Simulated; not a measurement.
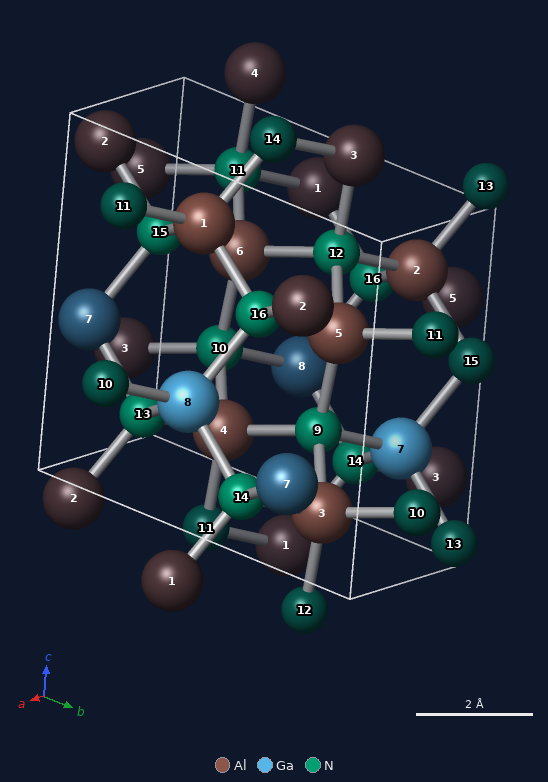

Fig. 1: The input geometry (ball-and-stick view of the cell of the calculation, seen slightly off an axis; neighbours outside the cell are drawn fainter; atoms are numbered from 1 in the order of the input). An atom can appear more than once, as a periodic image. Near neighbours in the periodic cell (some may lie outside the picture): Al has 4 N at 1.88 to 1.91 Å; Ga has 4 N at 1.93 to 1.96 Å; N has 3 Al at 1.89 to 1.91 Å and 1 Ga at 1.94 to 1.96 Å; N has 4 Al at 1.90 to 1.91 Å; N has 2 Al at 1.88 to 1.90 Å and 2 Ga at 1.93 Å.

# Geometry relaxation of Al3GaN4

Al3GaN4 (Pm, 16 atoms in the cell), computed with DFT PBEsol, scalar-relativistic, plane waves, PAW, no spin polarisation.

The structure derives from a Materials Project entry. It belongs to a series of runs on one base structure; here: 0 of 8 N sites taken by Sb, cell and atoms relaxed. Figures and captions count atoms from 1; the log counts them from 0 in places.

## The program's output
```
Engine: dft, x86_64-unknown-linux-gnu
Pseudopotentials: kind: paw
Pseudopotential: Al, paw, valence charge 3, recommended cutoff 420 eV (normal), Al.paw
Pseudopotential: Ga, paw, valence charge 13, recommended cutoff 420 eV (normal), Ga.paw
Pseudopotential: N, paw, valence charge 5, recommended cutoff 420 eV (normal), N.paw
Functional definition: PBEsol
  exchange = pbesol_x
  correlation = pbesol_c
Crystal: 16 atoms, lattice volume = 171.059 Å³
Basis set: ecut = 420 eV, 3361 PW (Γ), exchange–correlation on 80×80×90 points (8 copies of the dense FFT grid, shifted against one another)
Bands: 58, of which v1, the nominal top of the filled ones, is band 42 counted from 1 (41 counted from 0)
Symmetry: 4 space group operations
Space group: Pm (ITA 6), of the structure as read, at distance tolerance 5.6e-5 Å
k-points: 68 of 216 (time reversal used)
Non-local potential: Al, projectors of the file, l = 0: 2, l = 1: 2, l = 2: 1
Non-local potential: Ga, projectors of the file, l = 0: 2, l = 1: 2, l = 2: 3, l = 3: 1
Non-local potential: N, projectors of the file, l = 0: 2, l = 1: 2, l = 2: 1
PAW form: soft (Blöchl's): semilocal exchange-correlation on the pseudo side does not see the compensation charge
PAW frozen core: Al, regenerated for the run's functional, and the local potential with it (the file was generated under x = pbe(κ = 0.804, μ = 0.2195149727645171), c = pbe(β = 0.06672455060314922))
PAW frozen core: Ga, regenerated for the run's functional, and the local potential with it (the file was generated under x = pbe(κ = 0.804, μ = 0.2195149727645171), c = pbe(β = 0.06672455060314922))
PAW frozen core: N, regenerated for the run's functional, and the local potential with it (the file was generated under x = pbe(κ = 0.804, μ = 0.2195149727645171), c = pbe(β = 0.06672455060314922))
PAW one-centre angular grid: Al, 110 points (default); XC on 64 Gauss nodes
PAW one-centre angular grid: Ga, 590 points (default); XC on 64 Gauss nodes
PAW one-centre angular grid: N, 110 points (default); XC on 64 Gauss nodes
Initial density: superposition of atomic densities (neutral atoms: chi_scale 0, normalization atom), corrected by the library's trained network
Initial wavefunctions: pseudopotential atomic-orbital guess
Functional: x = pbesol(κ = 0.804, μ = 0.12345679012345678), c = pbesol(β = 0.046)
SCF iter   1: F=—  HF=-13681.440095 eV  |F-HF|=—  |Δ(HF+E_count)|=         —  Δρ=1.10e-2  dr2=2.19e-1  ethr=1.77e-3  ⟨swp⟩=6.3  Hψ=16665  notcnv=0  defer=224
preconditioner: auto → Resta (q_TF=auto, 2.423 Å⁻¹)  ε∞=4.2  [insulator: Δε(μ)=3.387 eV  Ē_g=14.586 eV  σ=0.010 eV  W_gap=1.00  n_scr=44 (ndim 8)  ℏωp=26.0 eV  f_vac=0.000  D(μ)=0.00/eV (n_scr^D=0)  ε∞_Penn≈4.2]
SCF iter   2: F=—  HF=-13681.376653 eV  |F-HF|=—  |Δ(HF+E_count)|=   6.34e-2  Δρ=1.76e-3  dr2=5.62e-3  ethr=2.61e-4  ⟨swp⟩=2.0  Hψ=6433  notcnv=0  defer=613
SCF iter   3: F=—  HF=-13681.375713 eV  |F-HF|=—  |Δ(HF+E_count)|=   9.40e-4  Δρ=9.13e-4  dr2=1.53e-3  ethr=6.69e-6  ⟨swp⟩=2.9  Hψ=5402  notcnv=0  defer=613
SCF iter   4: F=—  HF=-13681.375432 eV  |F-HF|=—  |Δ(HF+E_count)|=   2.80e-4  Δρ=2.03e-4  dr2=6.84e-5  ethr=1.82e-6  ⟨swp⟩=2.1  Hψ=5499  notcnv=0  defer=613
SCF iter   5: F=—  HF=-13681.375608 eV  |F-HF|=—  |Δ(HF+E_count)|=   1.76e-4  Δρ=9.48e-5  dr2=1.40e-5  ethr=8.15e-8  ⟨swp⟩=2.0  Hψ=6174  notcnv=0  defer=613
SCF iter   6: F=—  HF=-13681.375607 eV  |F-HF|=—  |Δ(HF+E_count)|=   8.41e-7  Δρ=2.77e-5  dr2=1.56e-6  ethr=1.66e-8  ⟨swp⟩=2.3  Hψ=6151  notcnv=0  defer=613
SCF iter   7: F=—  HF=-13681.375607 eV  |F-HF|=—  |Δ(HF+E_count)|=   2.08e-7  Δρ=9.63e-6  dr2=1.44e-7  ethr=1.85e-9  ⟨swp⟩=2.0  Hψ=4951  notcnv=0  defer=613
SCF iter   8: F=-13681.375607 eV  HF=-13681.375607 eV  |F-HF|=6.84e-10  |Δ(HF+E_count)|=   9.64e-9  Δρ=2.19e-6  dr2=7.99e-9  ethr=1.19e-10  ⟨swp⟩=12.8  Hψ=17911  notcnv=0
SCF 1 converged in 8 iterations: F = -13681.375607 eV  dr2 = 7.99e-9
  greatest PAW one-centre occupation: 0.995 electrons in one spin orbital (limit 2), on the Ga atom at site 7 (counted from 0), in its partial waves of l = 2
relax step   1: F+E_penalty+E_count = -13681.37560718 eV  Δ(F+E_penalty+E_count) = +0.000e0 eV  max|allowed force component| = 4.135e-3 eV/Å  Δτ_max = 0.0000 Å  P = +0.024 GPa  Ω = 171.059 Å³  (8 SCF iters, dr2 threshold 1.00e-7 eV, accepted)
Initial density: handed on by an earlier stage of this run
Initial wavefunctions: pseudopotential atomic-orbital guess (no wavefunctions were taken with the density)
iter 1 solved again at ethr=3.98e-8 eV; its pass at ethr=3.10e-3 eV (dr2=3.34e-5 eV) is discarded
SCF iter   1: F=—  HF=-13681.375382 eV  |F-HF|=—  |Δ(HF+E_count)|=         —  Δρ=3.44e-6  dr2=1.26e-8  ethr=3.98e-8  ⟨swp⟩=5.5  Hψ=29214  notcnv=0  defer=1
preconditioner: auto → Resta (q_TF=auto, 2.423 Å⁻¹)  ε∞=4.2  [insulator: Δε(μ)=3.478 eV  Ē_g=14.622 eV  σ=0.010 eV  W_gap=1.00  n_scr=44 (ndim 8)  ℏωp=26.0 eV  f_vac=0.000  D(μ)=0.00/eV (n_scr^D=0)  ε∞_Penn≈4.2]
SCF iter   2: F=—  HF=-13681.375607 eV  |F-HF|=—  |Δ(HF+E_count)|=   2.25e-4  Δρ=1.90e-6  dr2=6.38e-9  ethr=1.50e-11  ⟨swp⟩=3.1  Hψ=8031  notcnv=0  defer=1
SCF iter   3: F=—  HF=-13681.375607 eV  |F-HF|=—  |Δ(HF+E_count)|=  1.96e-10  Δρ=1.11e-6  dr2=2.08e-9  ethr=7.60e-12  ⟨swp⟩=2.0  Hψ=5556  notcnv=0  defer=1
SCF iter   4: F=-13681.375607 eV  HF=-13681.375607 eV  |F-HF|=5.09e-11  |Δ(HF+E_count)|=  3.71e-10  Δρ=2.75e-7  dr2=1.56e-10  ethr=1.71e-12  ⟨swp⟩=5.0  Hψ=11722  notcnv=0
SCF 2 converged in 4 iterations: F = -13681.375607 eV  dr2 = 1.56e-10
relax step   2: F+E_penalty+E_count = -13681.37560718 eV  Δ(F+E_penalty+E_count) = -1.284e-9 eV  max|allowed force component| = 4.155e-3 eV/Å  Δτ_max = 0.0000 Å  P = +0.024 GPa  Ω = 171.059 Å³  stress off target by 3.00e-2 GPa  SCF on the basis re-selected at this cell (its energy is not comparable with the rows above)  (4 SCF iters)
```

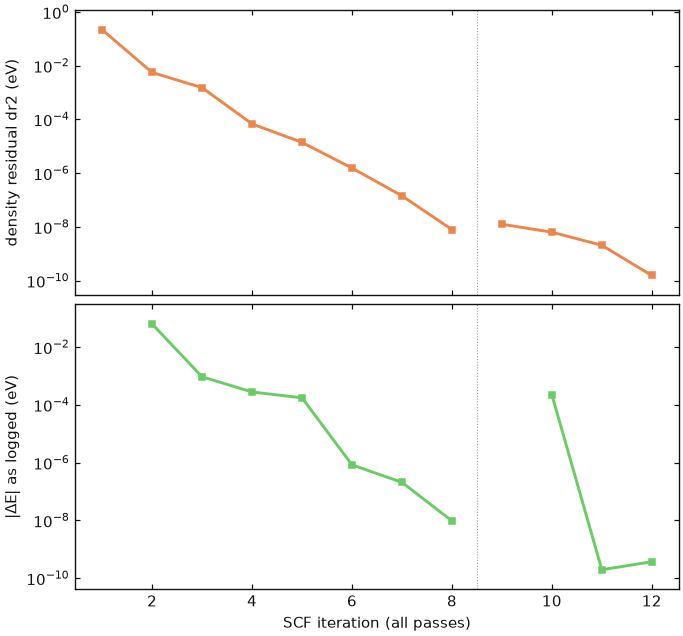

Fig. 2: Convergence of the self-consistent field: density residual dr2 and size of the energy change against the SCF iteration. The dotted lines part the SCF passes of the relaxation: geometry steps, rejected trials and re-solves on a re-selected basis. The passes take 8 and 4 iterations.

```
basis re-selected at this cell: Δ(F+E_penalty+E_count) = -1.284e-9 eV, ΔP = +0.000 GPa vs the last step (what re-selecting the basis moved, of the pressure what is left beyond the Pulay correction that the steps carried, after the strain that the cell walked since its last selection, with what the two solves' SCF thresholds leave and, on support functions, any second-order correction that the steps lacked; it is no measure of the basis error at this ecutwfc). This SCF's stress stands 3.00e-2 GPa from its target on what of the cell is left free (relax.cell.stress_tol is 1.50e-1 GPa) and its largest allowed force component is 4.16e-3 eV/Å (relax.f_tol is 1.50e-2 eV/Å): within both
SCF converged after 4 iterations
Free energy (F): -13681.375607 eV
Harris-Foulkes:  -13681.375607 eV  (|F-HF|=5.09e-11)
Internal energy: -13681.375607 eV  (E = F + TS)
E sigma→0 (E₀):  -13681.375607 eV
Fermi energy:    9.410385 eV
--- Per-component energies (eV) ---
  E_band       = 45.035682
  E_kinetic    = 1445.722693
  E_local      = -6335.346127  (includes V_loc(G=0)·N_el)
  E_nonlocal   = 1285.103068
  E_hartree    = 2788.221986
  E_xc         = -859.465101
  E_vxc        = -912.470900  (∫ρ·V_xc dr)
  E_paw        = -7618.628346  (= ΣΔE_a)
  E_vpaw       = -1014.417654  (= ΣTr[D̂ρ^β])
  E_aug_tail   = 0.000597  (compensation charges beyond the density's cutoff)
  E_ewald      = -4389.049958
  E_core_change = 2.065580  (= ΣΔE_core)
  E_smearing   = -0.000000  (= −TS)
  E_closure    = -0.000000  (closes the sum)
  Σ components = -13681.375607   (vs F -13681.375607, Δ=0.00e0)
--- Forces (eV/Å), atoms counted from 1 ---
  atom   1  Al     0.00415493     0.00000000     0.00220663
  atom   2  Al     0.00415493     0.00000000     0.00220663
  atom   3  Al     0.00099321     0.00000000     0.00312264
  atom   4  Al     0.00099321     0.00000000     0.00312264
  atom   5  Al     0.00009305     0.00000000    -0.00117146
  atom   6  Al     0.00009305     0.00000000    -0.00117146
  atom   7  Ga    -0.00157458     0.00000000    -0.00037933
  atom   8  Ga    -0.00157458     0.00000000    -0.00037933
  atom   9  N      0.00082684    -0.00000000    -0.00127780
  atom  10  N      0.00082684    -0.00000000    -0.00127780
  atom  11  N     -0.00233751    -0.00000000    -0.00139253
  atom  12  N     -0.00233751    -0.00000000    -0.00139253
  atom  13  N     -0.00161052    -0.00000000    -0.00045009
  atom  14  N     -0.00161052    -0.00000000    -0.00045009
  atom  15  N     -0.00054672     0.00000000    -0.00065730
  atom  16  N     -0.00054672     0.00000000    -0.00065730
  max |Σ_I F_I| component: 2.59e-6 eV/Å
--- Stress (GPa, compression-positive) ---
        0.026331       0.000000      -0.006860
        0.000000       0.029984      -0.000000
       -0.006881      -0.000000       0.015081
  P = ⅓ Tr σ = 0.0238 GPa (0.238 kbar)
--- Band table (eV; the first three rows and the last of 68) ---
  k-point 0: bands = ["-7.6580", "-6.4613", "-6.3156", "-6.2659", "-5.9988", "-5.8130", "-5.3178", "-5.2223", "-5.2141", "-5.1252", "-5.1208", "-5.0778", "-5.0423", "-4.5608", "-4.3946", "-4.3699", "-4.0361", "-3.8589", "1.2131", "1.3338", "1.9459", "1.9941", "2.0020", "2.1549", "3.2833", "4.1196", "5.4435", "5.7716", "6.0425", "6.0479", "6.0698", "6.0767", "6.1515", "6.2390", "6.2598", "6.4821", "6.7525", "6.7866", "6.9305", "7.5833", "7.6605", "7.6712", "11.1496", "12.3332", "12.7451", "12.7923", "12.8213", "13.0989", "13.5350", "13.6388", "15.2443", "15.4335", "16.5742", "16.6165", "17.1136", "17.5209", "17.8888", "18.1465"]
  k-point 1: bands = ["-7.5753", "-6.4602", "-6.4040", "-6.2246", "-6.0080", "-5.8154", "-5.4195", "-5.2338", "-5.2143", "-5.1257", "-5.1145", "-5.0801", "-5.0423", "-4.5653", "-4.4164", "-4.3912", "-4.0010", "-3.8736", "1.3476", "1.4503", "2.0903", "2.1294", "2.2384", "2.2774", "3.4709", "3.7830", "5.5145", "5.5775", "5.5952", "5.6330", "5.6490", "6.1231", "6.3609", "6.3678", "6.3993", "6.4168", "6.6486", "6.6550", "6.9595", "7.1258", "7.6273", "7.6280", "11.5974", "12.6502", "13.0348", "13.0879", "13.1366", "13.2757", "13.7004", "13.9741", "15.2312", "15.6241", "16.6887", "16.7478", "17.1122", "17.3407", "17.6568", "17.9737"]
  k-point 2: bands = ["-7.3427", "-6.6273", "-6.4582", "-6.1836", "-6.0260", "-5.8203", "-5.5957", "-5.2533", "-5.2146", "-5.1295", "-5.1056", "-5.0844", "-5.0424", "-4.5737", "-4.4299", "-4.3851", "-4.0129", "-3.9023", "1.6683", "1.7706", "2.4425", "2.4498", "2.5744", "2.8286", "3.1277", "4.1909", "4.8697", "4.9358", "4.9994", "5.0174", "5.3347", "5.7151", "6.1806", "6.3737", "6.4627", "6.4805", "6.5009", "6.7223", "6.7486", "7.0533", "7.4837", "7.5349", "12.4785", "13.3360", "13.5496", "13.6898", "13.7487", "13.7934", "14.1934", "14.6285", "15.2559", "15.9445", "16.6106", "16.6675", "16.6981", "16.7790", "17.0059", "17.4208"]
  k-point 67: bands = ["-6.7284", "-6.5051", "-6.4562", "-6.1921", "-6.1486", "-6.0061", "-5.9310", "-5.2719", "-5.2155", "-5.1454", "-5.1228", "-5.0892", "-5.0438", "-4.8136", "-4.7055", "-4.6821", "-3.9924", "-3.8179", "2.5868", "2.9444", "3.0485", "3.1728", "3.4549", "3.5696", "3.7687", "3.8416", "3.8721", "4.0322", "4.4692", "4.7617", "5.7736", "5.8381", "5.8495", "5.9176", "5.9851", "6.1106", "6.1818", "6.2078", "6.4663", "6.5156", "6.5454", "6.9223", "13.2826", "13.2987", "13.5261", "13.7820", "13.9432", "14.0740", "15.2420", "15.3623", "15.6370", "15.7846", "16.2783", "16.6783", "16.7311", "16.8402", "17.1087", "17.3118"]
--- Relaxed structure (1 steps of the walk, 1 accepted, 1 SCFs on fresh bases) ---
  F+E_penalty+E_count = -13681.37560718 eV   max|allowed force component| = 4.155e-3 eV/Å   (the final SCF, on the basis selected at the relaxed cell)
  cell:  # Å, volume = 171.0594 Å³
    - [-5.0434079743, 3.1300738979, -0.0001149899]
    - [5.0434079743, 3.1300738979, 0.0001149899]
    - [0.0032362578, -3.1300738979, -5.4179919454]
  atoms:
    - { symbol: Al, position: [0.91622019545, 0.41645023835000006, 0.8326704338] }
    - { symbol: Al, position: [0.41622019545, 0.9164502383500002, 0.8326704338000002] }
    - { symbol: Al, position: [0.83213685215, 0.83305755525, 0.1651944074] }
    - { symbol: Al, position: [0.33213685215000005, 0.33305755525, 0.1651944074] }
    - { symbol: Al, position: [0.8336096498999999, 0.8346977155, 0.6683073654] }
    - { symbol: Al, position: [0.33360964989999997, 0.3346977155, 0.6683073654] }
    - { symbol: Ga, position: [0.4171886927, 0.9166104055000001, 0.3337990982] }
    - { symbol: Ga, position: [0.9171886926999999, 0.4166104055, 0.3337990982] }
    - { symbol: N, position: [0.61124913795, 0.72242161165, 0.3336707496] }
    - { symbol: N, position: [0.11124913795000002, 0.22242161164999996, 0.3336707496] }
    - { symbol: N, position: [0.10519390570000003, 0.22764823010000013, 0.8328421358] }
    - { symbol: N, position: [0.6051939057, 0.7276482301, 0.8328421358] }
    - { symbol: N, position: [0.5173420829499998, 0.14246556214999992, 0.15980764510000003] }
    - { symbol: N, position: [0.017342082949999976, 0.64246556215, 0.1598076451] }
    - { symbol: N, position: [0.5252594833, 0.1484476815, 0.6737071648000001] }
    - { symbol: N, position: [0.025259483300000163, 0.6484476815, 0.6737071648] }
```

## Trajectory as extended XYZ (Å, eV, eV/Å), 2 frames, from step=1 to step=2
```
16
Lattice="-5.0434 3.1301 -0.0001 5.0434 3.1301 0.0001 0.0032 -3.1301 -5.4180" Properties=species:S:1:pos:R:3:forces:R:3 step=1 energy=-13681.37561 pressure_GPa=0.02
Al   -2.5178    1.5650   -4.5115    0.0041   0.0000   0.0022
Al    2.5256    1.5650   -4.5113    0.0041   0.0000   0.0022
Al    0.0052    4.6951   -0.8950    0.0010   0.0000   0.0031
Al    0.0052    1.5650   -0.8950    0.0010   0.0000   0.0031
Al    0.0076    3.1301   -3.6209    0.0001   0.0000  -0.0012
Al    0.0076    0.0000   -3.6209    0.0001   0.0000  -0.0012
Ga    2.5199    3.1301   -1.8085   -0.0016   0.0000  -0.0004
Ga   -2.5235    3.1301   -1.8086   -0.0016   0.0000  -0.0004
N     0.5618    3.1301   -1.8078    0.0008   0.0000  -0.0013
N     0.5618    0.0000   -1.8078    0.0008   0.0000  -0.0013
N     0.6203   -1.5650   -4.5123   -0.0023   0.0000  -0.0014
N     0.6203    1.5650   -4.5123   -0.0023   0.0000  -0.0014
N    -1.8901    1.5650   -0.8659   -0.0016   0.0000  -0.0005
N     3.1533    1.5650   -0.8658   -0.0016   0.0000  -0.0005
N    -1.8982    0.0000   -3.6502   -0.0005   0.0000  -0.0007
N     3.1452    0.0000   -3.6501   -0.0005   0.0000  -0.0007
16
Lattice="-5.0434 3.1301 -0.0001 5.0434 3.1301 0.0001 0.0032 -3.1301 -5.4180" Properties=species:S:1:pos:R:3:forces:R:3 step=2 energy=-13681.37561 pressure_GPa=0.02
Al   -2.5178    1.5650   -4.5115    0.0042   0.0000   0.0022
Al    2.5256    1.5650   -4.5113    0.0042   0.0000   0.0022
Al    0.0052    4.6951   -0.8950    0.0010   0.0000   0.0031
Al    0.0052    1.5650   -0.8950    0.0010   0.0000   0.0031
Al    0.0076    3.1301   -3.6209    0.0001   0.0000  -0.0012
Al    0.0076    0.0000   -3.6209    0.0001   0.0000  -0.0012
Ga    2.5199    3.1301   -1.8085   -0.0016   0.0000  -0.0004
Ga   -2.5235    3.1301   -1.8086   -0.0016   0.0000  -0.0004
N     0.5618    3.1301   -1.8078    0.0008   0.0000  -0.0013
N     0.5618    0.0000   -1.8078    0.0008   0.0000  -0.0013
N     0.6203   -1.5650   -4.5123   -0.0023   0.0000  -0.0014
N     0.6203    1.5650   -4.5123   -0.0023   0.0000  -0.0014
N    -1.8901    1.5650   -0.8659   -0.0016   0.0000  -0.0004
N     3.1533    1.5650   -0.8658   -0.0016   0.0000  -0.0004
N    -1.8982    0.0000   -3.6502   -0.0005   0.0000  -0.0007
N     3.1452    0.0000   -3.6501   -0.0005   0.0000  -0.0007
```

The run was set up as follows.

## Input file
```yaml
crystal:
  lattice:
    - [-5.0434079743, 3.1300738979, -0.0001149899]
    - [5.0434079743, 3.1300738979, 0.0001149899]
    - [0.0032362578, -3.1300738979, -5.4179919454]
  atoms:
    - { symbol: Al, position: [0.9162201954, 0.4164502383, 0.8326704338] }
    - { symbol: Al, position: [0.4162201954, 0.9164502383, 0.8326704338] }
    - { symbol: Al, position: [0.8321368521, 0.8330575552, 0.1651944074] }
    - { symbol: Al, position: [0.3321368521, 0.3330575552, 0.1651944074] }
    - { symbol: Al, position: [0.8336096499, 0.8346977155, 0.6683073654] }
    - { symbol: Al, position: [0.3336096499, 0.3346977155, 0.6683073654] }
    - { symbol: Ga, position: [0.4171886927, 0.9166104055, 0.3337990982] }
    - { symbol: Ga, position: [0.9171886927, 0.4166104055, 0.3337990982] }
    - { symbol: "N", position: [0.611249138, 0.7224216117, 0.3336707496] }
    - { symbol: "N", position: [0.111249138, 0.2224216117, 0.3336707496] }
    - { symbol: "N", position: [0.1051939057, 0.2276482301, 0.8328421358] }
    - { symbol: "N", position: [0.6051939057, 0.7276482301, 0.8328421358] }
    - { symbol: "N", position: [0.5173420829, 0.1424655621, 0.1598076451] }
    - { symbol: "N", position: [0.0173420829, 0.6424655621, 0.1598076451] }
    - { symbol: "N", position: [0.5252594833, 0.1484476815, 0.6737071648] }
    - { symbol: "N", position: [0.0252594833, 0.6484476815, 0.6737071648] }
basis:
  ecutwfc: 420
kpoints:
  mp_grid: { grid: [6, 6, 6] }
hamiltonian:
  xc: pbesol
scf:
  occupations: { method: gaussian, width: 0.01 }
output:
  forces: true
  stress: true
  eigenvalues: true
relax:
  adjacent_minimum: "off"
  f_tol: 0.015
  max_steps: 60
  cell: { stress_tol: 0.15 }
```

Command:
```bash
dft run input.yaml --threads 2 --pin off --max-ram 5120MiB --backend cpu --events-out ev --progress --plain --runs-dir out
```

## Results in brief

```csv
quantity,value
outcome,converged
space group (tolerance 0.01 Å),Pm (6)
electrons treated,84
free energy,−13681.3756 eV
Fermi energy,9.410 eV
gap on the k-point mesh,3.48 eV
pressure,0.02 GPa
final volume,171.06 Å³
largest force (length of the vector) at the end,0.005 eV/Å
final cell,"a = 5.936 Å, b = 5.936 Å, c = 6.257 Å, α = 105.27°, β = 105.32°, γ = 116.35°"
hardware,"2 threads of AMD EPYC (Zen 3), 64 GiB of memory available, shared host"
wall time,47 s (CPU time 94 s)
peak memory,0.84 GiB
```
